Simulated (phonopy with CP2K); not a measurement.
# Atomic motion in the optical modes of SiO₂

SiO₂ (space group I4̄2d, No. 122), with a = 4.754 Å and c = 7.271 Å. The arrows show how the atoms move in three of the vibrations at the zone centre; half a period later all arrows turn round. Modes computed with LDA in CP2K and phonopy from the forces in 1 × 1 × 1 supercells with displaced atoms (6 × 6 × 6 k-points for the unit cell).

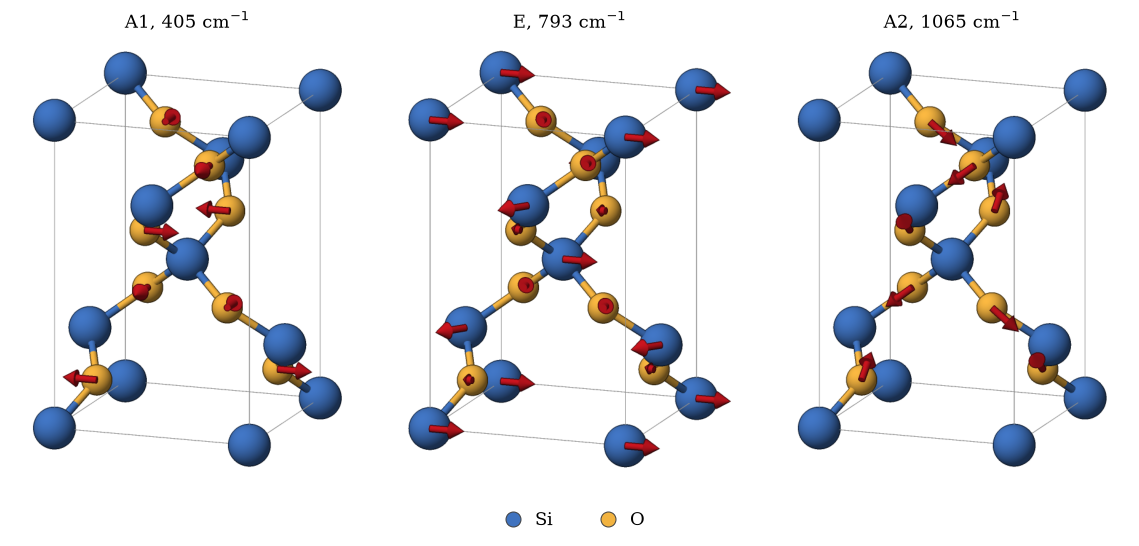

The A1 mode at 405 cm⁻¹: only O atoms move. The E mode at 793 cm⁻¹ is twofold, so the motion can also point elsewhere; in it Si has 78 % of the kinetic energy. The A2 mode at 1065 cm⁻¹: only O atoms move.

This is not the usual form of SiO₂, which has the space group P3₁21.

Run time: 1.7 min on 4 threads of Intel Xeon 6975P-C (Granite Rapids), shared host (CP2K, forces on displaced supercells, LDA, SiO2, 6 atoms, k-mesh 6×6×6, basis DZVP-MOLOPT-SR-GTH, supercell 1×1×1).
